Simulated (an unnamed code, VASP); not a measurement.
**CrAgSe2 in two plane-wave programs**

One calculation is typed for both programs; each brings its own data sets and cutoff. How far apart do they land?

Calculated with the unnamed code; plane waves, with VASP 6.6.1 beside it; single point at PBEsol, DFT+U and relaxation of the atoms at LDA, DFT+U.

**1. Starting point**

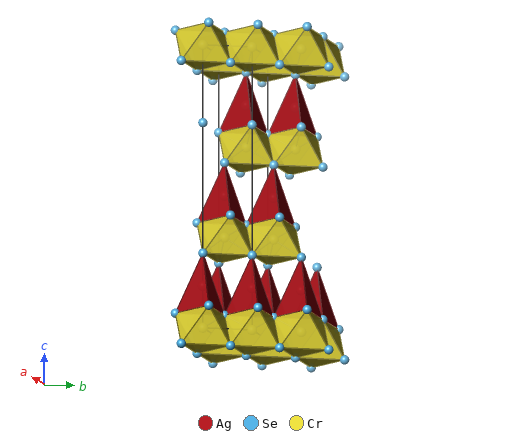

The cell as given, from a free direction (silver red, selenium blue, chromium yellow). 1×2×1 cells are drawn. This picture shows the conventional cell, with its axes. Bonds to atoms that aren't drawn are left out. Some periodic images of atoms are drawn too.

Coordinates:

```
Ag Se Cr
1.0
     1.84100    1.06290    7.07667
    -1.84100    1.06290    7.07667
     0.00000   -2.12580    7.07667
Ag Se Cr
1 2 1
Cartesian
  0.0000 0.0000 18.0880
  0.0000 0.0000 5.8383
  0.0000 0.0000 15.6253
  0.0000 0.0000 0.0000
```

**2. VASP: single point, PBEsol, DFT+U**

A single point gives forces, pressure and levels at one fixed geometry, so differences don't come from the geometry; what else differs is listed under the comparison.

Lines of VASP's logs that name or quote its potential files are left out.

INCAR reads:

```
SYSTEM = CrAgSe2
PREC = Accurate
ENCUT = 400
EDIFF = 1E-05
NELM = 100
ISMEAR = 0
SIGMA = 0.05
LREAL = .FALSE.
ALGO = Normal
GGA = PS
NBANDS = 27
ISPIN = 2
MAGMOM = 0 0 0 3
LDAU = .TRUE.
LDAUTYPE = 2
LDAUL = 2 -1 2
LDAUU = 5 0 3.7
LDAUJ = 0 0 0
LDAUPRINT = 1
LASPH = .TRUE.
LMAXMIX = 4
LORBIT = 11
LWAVE = .FALSE.
LCHARG = .FALSE.
KPAR = 8
```

POSCAR reads:

```
CrAgSe2
1.0
    1.8410000000      1.0629018456      7.0766666667
   -1.8410000000      1.0629018456      7.0766666667
    0.0000000000     -2.1258036912      7.0766666667
Ag Se Cr
1 2 1
Direct
    0.8520000000      0.8520000000      0.8520000000
    0.2750000000      0.2750000000      0.2750000000
    0.7360000000      0.7360000000      0.7360000000
    0.0000000000      0.0000000000      0.0000000000
```

KPOINTS reads:

```
Automatic mesh
0
Gamma
10 10 10
0 0 0
```

Potentials, in the order of the species: Ag, Se and Cr_pv (PBE family, release 64).

Launch:

```
$ mpirun -np 8 vasp_std
```

Numbers of over 12 decimals in the logs are rounded to 6 here.

The log of the run:

```text
[banner, memory and clock lines left out]
running    8 mpi-ranks, on    1 nodes
 distrk:  each k-point on    1 cores,    8 groups
 distr:  one band on    1 cores,    1 groups

 POSCAR found type information on POSCAR AgSeCr
 POSCAR found :  3 types and       4 ions
|                                                                             |
|           W    W    AA    RRRRR   N    N  II  N    N   GGGG   !!!           |
|           W    W   A  A   R    R  NN   N  II  NN   N  G    G  !!!           |
|           W    W  A    A  R    R  N N  N  II  N N  N  G       !!!           |
|           W WW W  AAAAAA  RRRRR   N  N N  II  N  N N  G  GGG   !            |
|           WW  WW  A    A  R   R   N   NN  II  N   NN  G    G                |
|           W    W  A    A  R    R  N    N  II  N    N   GGGG   !!!           |
|                                                                             |
|     For optimal performance we recommend to set                             |
|       NCORE = 2 up to number-of-cores-per-socket                            |
|     NCORE specifies how many cores store one orbital (NPAR=cpu/NCORE).      |
|     This setting can greatly improve the performance of VASP for DFT.       |
|     The default, NCORE=1 might be grossly inefficient on modern             |
|     multi-core architectures or massively parallel machines. Do your        |
|     Unfortunately you need to use the default for GW and RPA                |
|     calculations (for HF NCORE is supported but not extensively tested      |
|     yet).                                                                   |
|                                                                             |

|                                                                             |
|               ----> ADVICE to this user running VASP <----                  |
|                                                                             |
|     You enforced a specific xc type in the INCAR file but a different       |
|     [... a line on the potential file left out ...]
|     I HOPE YOU KNOW WHAT YOU ARE DOING!                                     |
|                                                                             |

 LDA part: xc-table for (Slater+PW92), standard interpolation
 POSCAR, INCAR and KPOINTS ok, starting setup
 FFT: planning ... GRIDC
 FFT: planning ... GRID_SOFT
 FFT: planning ... GRID
 WAVECAR not read
 entering main loop
       N       E                     dE             d eps       ncg     rms          rms(c)
DAV:   1     0.221509742095E+03    0.22151E+03   -0.15287E+04 13928   0.100E+03
DAV:   2    -0.697319919057E+01   -0.22848E+03   -0.21848E+03 13243   0.274E+02
DAV:   3    -0.188044617042E+02   -0.11831E+02   -0.11653E+02 15249   0.655E+01
DAV:   4    -0.189735470394E+02   -0.16909E+00   -0.16883E+00 14856   0.780E+00
DAV:   5    -0.189779449822E+02   -0.43979E-02   -0.43955E-02 16779   0.121E+00    0.137E+01
DAV:   6    -0.194860638835E+02   -0.50812E+00   -0.20146E+01 13955   0.371E+01    0.142E+01
DAV:   7    -0.185094724632E+02    0.97659E+00   -0.56327E+00 14695   0.326E+01    0.550E+00
DAV:   8    -0.185548050427E+02   -0.45333E-01   -0.41460E-01 14049   0.364E+00    0.283E+00
DAV:   9    -0.185654511178E+02   -0.10646E-01   -0.77505E-02 15597   0.229E+00    0.624E-01
DAV:  10    -0.185678866304E+02   -0.24355E-02   -0.14155E-02 15845   0.782E-01    0.217E-01
DAV:  11    -0.185681883775E+02   -0.30175E-03   -0.10350E-03 15318   0.182E-01    0.123E-01
DAV:  12    -0.185682668488E+02   -0.78471E-04   -0.20152E-04 15754   0.110E-01    0.639E-02
DAV:  13    -0.185682914622E+02   -0.24613E-04   -0.71819E-05 14009   0.737E-02    0.311E-02
DAV:  14    -0.185683039542E+02   -0.12492E-04   -0.17813E-05 10756   0.265E-02    0.133E-02
DAV:  15    -0.185683049804E+02   -0.10262E-05   -0.29385E-06  7236   0.146E-02
   1 F= -.18568305E+02 E0= -.18568260E+02  d E =-.899241E-04  mag=     3.0000
```

From OUTCAR (step 2):

```text
ion  position               nearest neighbor table
   1  0.852  0.852  0.852-   3 2.46   2 2.85   2 2.85   2 2.85   4 3.14
   2  0.275  0.275  0.275-   4 2.46   4 2.46   4 2.46   1 2.85   1 2.85   1 2.85
   3  0.736  0.736  0.736-   1 2.46   4 2.59   4 2.59   4 2.59
   4  0.000  0.000  0.000-   2 2.46   2 2.46   2 2.46   3 2.59   3 2.59   3 2.59   1 3.14

  LATTYP: Found a trigonal (rhomboedric) cell.
 ALAT       =     7.3890630289
 COS(alpha) =     0.8758465391

 Subroutine GETGRP returns: Found  6 space group operations
 (whereof  6 operations were pure point group operations)

The static configuration has the point symmetry C_3v.

 Found    116 irreducible k-points:

   k-points           NKPTS =    116   k-points in BZ     NKDIM =    116   number of bands    NBANDS=     27

   dimension x,y,z NGX =    48 NGY =   48 NGZ =   48
   dimension x,y,z NGXF=    96 NGYF=   96 NGZF=   96

   ENCUT  =  400.0 eV  29.40 Ry    5.42 a.u.  12.05 12.05 12.05*2*pi/ulx,y,z

   NELECT =      35.0000    total number of electrons

 k-points in reciprocal lattice and weights: Automatic mesh
   0.00000000  0.00000000  0.00000000       0.001
   0.10000000  0.00000000  0.00000000       0.006
   0.20000000  0.00000000  0.00000000       0.006
   0.30000000  0.00000000 -0.00000000       0.006
   0.40000000  0.00000000 -0.00000000       0.006
   0.50000000  0.00000000 -0.00000000       0.003
   0.10000000  0.10000000  0.00000000       0.006
   0.20000000  0.10000000  0.00000000       0.012
   0.30000000  0.10000000 -0.00000000       0.012
[...]
-0.0000 -0.2077  0.0000  0.0000  0.7715

spin component  2

  0.0827  0.0000  0.0000  0.0707 -0.0000
  0.0000  0.1315  0.0000  0.0000  0.0707
  0.0000  0.0000  0.0319  0.0000  0.0000
  0.0707  0.0000  0.0000  0.1315 -0.0000
 -0.0000  0.0707  0.0000 -0.0000  0.0827

 occupancies and eigenvectors

  o =  0.0319  v =  0.0000  0.0000  0.0000  0.0000  0.0000  0.0000 -0.0000 -1.0000  0.0000  0.0000      0.0000  0.0000  0.0000  0.0000  0.0000  0.0000  0.0000  0.0000  0.0000  0.0000
  o =  0.0324  v =  0.0000  0.0000  0.0000  0.0000  0.0000 -0.8143  0.0000  0.0000  0.5805 -0.0000      0.0000  0.0000  0.0000  0.0000  0.0000  0.0000  0.0000  0.0000  0.0000  0.0000
  o =  0.0324  v =  0.0000  0.0000  0.0000  0.0000  0.0000  0.0000 -0.5805  0.0000 -0.0000  0.8143      0.0000  0.0000  0.0000  0.0000  0.0000  0.0000  0.0000  0.0000  0.0000  0.0000
  o =  0.1819  v =  0.0000  0.0000  0.0000  0.0000  0.0000 -0.5805  0.0000 -0.0000 -0.8143  0.0000      0.0000  0.0000  0.0000  0.0000  0.0000  0.0000  0.0000  0.0000  0.0000  0.0000
  o =  0.1819  v =  0.0000  0.0000  0.0000  0.0000  0.0000  0.0000 -0.8143 -0.0000 -0.0000 -0.5805      0.0000  0.0000  0.0000  0.0000  0.0000  0.0000  0.0000  0.0000  0.0000  0.0000
  o =  0.4563  v = -0.5502  0.0000 -0.0000 -0.8350 -0.0000  0.0000  0.0000  0.0000  0.0000  0.0000      0.0000  0.0000  0.0000  0.0000  0.0000  0.0000  0.0000  0.0000  0.0000  0.0000
  o =  0.4563  v =  0.0000  0.8350 -0.0000  0.0000  0.5502  0.0000  0.0000  0.0000  0.0000  0.0000      0.0000  0.0000  0.0000  0.0000  0.0000  0.0000  0.0000  0.0000  0.0000  0.0000
  o =  0.9074  v =  0.0000 -0.0000 -1.0000  0.0000  0.0000  0.0000  0.0000  0.0000  0.0000  0.0000      0.0000  0.0000  0.0000  0.0000  0.0000  0.0000  0.0000  0.0000  0.0000  0.0000
  o =  0.9083  v = -0.8350  0.0000  0.0000  0.5502  0.0000  0.0000  0.0000  0.0000  0.0000  0.0000      0.0000  0.0000  0.0000  0.0000  0.0000  0.0000  0.0000  0.0000  0.0000  0.0000
  o =  0.9083  v =  0.0000 -0.5502  0.0000  0.0000  0.8350  0.0000  0.0000  0.0000  0.0000  0.0000      0.0000  0.0000  0.0000  0.0000  0.0000  0.0000  0.0000  0.0000  0.0000  0.0000

 average (electrostatic) potential at core
       1 -72.7618       2 -53.2235       3 -52.7844       4 -71.3125

 E-fermi :   5.0888

 spin component 1
 k-point     1 :       0.0000    0.0000    0.0000
  band No.  band energies     occupation
    ...
     15       2.4015      1.00000
     16       2.4015      1.00000
     17       3.9755      1.00000
     18       5.0635      0.76233
     19       5.0635      0.76233
     20       6.4484      0.00000
     21       7.0456      0.00000
     22       7.0456      0.00000
     23       9.8478      0.00000
     24      10.4403      0.00000
    ...

 k-point     2 :       0.1000    0.0000    0.0000
  band No.  band energies     occupation
    ...
     15       2.3186      1.00000
     16       2.3342      1.00000
     17       4.1864      1.00000
     18       4.3626      1.00000
     19       4.9671      0.99971
     20       6.3555      0.00000
     21       6.9577      0.00000
     22       7.1370      0.00000
     23      10.4371      0.00000
     24      10.4423      0.00000
    ...

 k-point     3 :       0.2000    0.0000    0.0000
  band No.  band energies     occupation
    ...
     15       2.1202      1.00000
     16       2.2756      1.00000
     17       3.4668      1.00000
     18       4.4365      1.00000
     19       4.6555      1.00000
     20       5.5650      0.00000
     21       6.8121      0.00000
     22       7.8894      0.00000
     23      10.4389      0.00000
     24      10.5931      0.00000
    ...

 k-point     4 :       0.3000    0.0000   -0.0000
  band No.  band energies     occupation
    ...
     15       1.9413      1.00000
     16       2.2346      1.00000
     17       2.9711      1.00000
     18       3.9579      1.00000
     19       4.1695      1.00000
     20       5.5411      0.00000
     21       6.7206      0.00000
     22       8.5670      0.00000
     23      10.0635      0.00000
     24      10.4391      0.00000
    ...

 k-point     5 :       0.4000    0.0000   -0.0000
  band No.  band energies     occupation
    ...
     15       2.1383      1.00000
     16       2.2812      1.00000
     17       2.6270      1.00000
     18       3.3476      1.00000
     19       3.6496      1.00000
     20       5.7504      0.00000
     21       6.6745      0.00000
     22       8.9218      0.00000
     23       9.5797      0.00000
     24      10.0731      0.00000
    ...

 k-point     6 :       0.5000    0.0000   -0.0000
  band No.  band energies     occupation
    ...
     15       2.3611      1.00000
     16       2.4902      1.00000
     17       2.5934      1.00000
     18       2.8470      1.00000
     19       3.3636      1.00000
     20       5.8495      0.00000
     21       6.6594      0.00000
     22       8.7811      0.00000
     23       9.5866      0.00000
     24       9.9085      0.00000
    ...

  Total        0.8331338      0.8331338      0.1180510      0.0000000     -0.0000000     -0.0000000
  in kB       16.0656536     16.0656536      2.2764244      0.0000000     -0.0000000     -0.0000000
  external PRESSURE =      11.4692439 kB  Pullay stress =       0.0000000 kB

  energy-cutoff  :      400.00
  volume of cell :       83.09
      direct lattice vectors                 reciprocal lattice vectors
     1.841000000  1.062901846  7.076666667     0.271591526  0.156803441  0.047103156
    -1.841000000  1.062901846  7.076666667    -0.271591526  0.156803441  0.047103156
     0.000000000 -2.125803691  7.076666667     0.000000000 -0.313606882  0.047103156

 POSITION                                       TOTAL-FORCE (eV/Angst)
 -----------------------------------------------------------------------------------
      0.00000      0.00000     18.08796         0.000000      0.000000      0.459487
      0.00000      0.00000      5.83825         0.000000      0.000000     -1.539361
      0.00000      0.00000     15.62528         0.000000     -0.000000     -0.789862
      0.00000      0.00000      0.00000         0.000000     -0.000000      1.869736
 -----------------------------------------------------------------------------------
    total drift:                                0.000000      0.000000     -0.000149

  FREE ENERGIE OF THE ION-ELECTRON SYSTEM (eV)
  ---------------------------------------------------
  free  energy   TOTEN  =       -18.5683049804 eV

  energy  without entropy=      -18.5682150563  energy(sigma->0) =      -18.56826002

 total charge
# of ion       s       p       d       tot
------------------------------------------
    1        0.307   0.203   9.479   9.988
    2        1.447   2.431   0.042   3.920
    3        1.447   2.378   0.035   3.860
    4        0.279   6.274   4.071  10.625
--------------------------------------------------
tot          3.480  11.285  13.628  28.393

 magnetization (x)
# of ion       s       p       d       tot
------------------------------------------
    1       -0.004  -0.004  -0.009  -0.016
    2       -0.007  -0.121   0.012  -0.116
    3       -0.007  -0.176   0.006  -0.178
    4        0.038   0.041   3.166   3.245
--------------------------------------------------
tot          0.020  -0.259   3.175   2.936

[... 6 further parts left out ...]
```

The run ends at a pressure of 1.15 GPa, with forces up to 1.9 eV/Å.

[end of part 1 of 2]

[Lines on the potential files, build, host, timing and source positions are cut from VASP's logs without a mark.]

[Logs are printed without paths, hosts, clocks, repeated set-up lines and the standing remarks that a program may print on its own settings, such as how far it seeks lower states.]

[Hosts, paths, dates, database ids (printed as entryN), source tags and the programs' standing remarks are cut or masked in the printed files.]
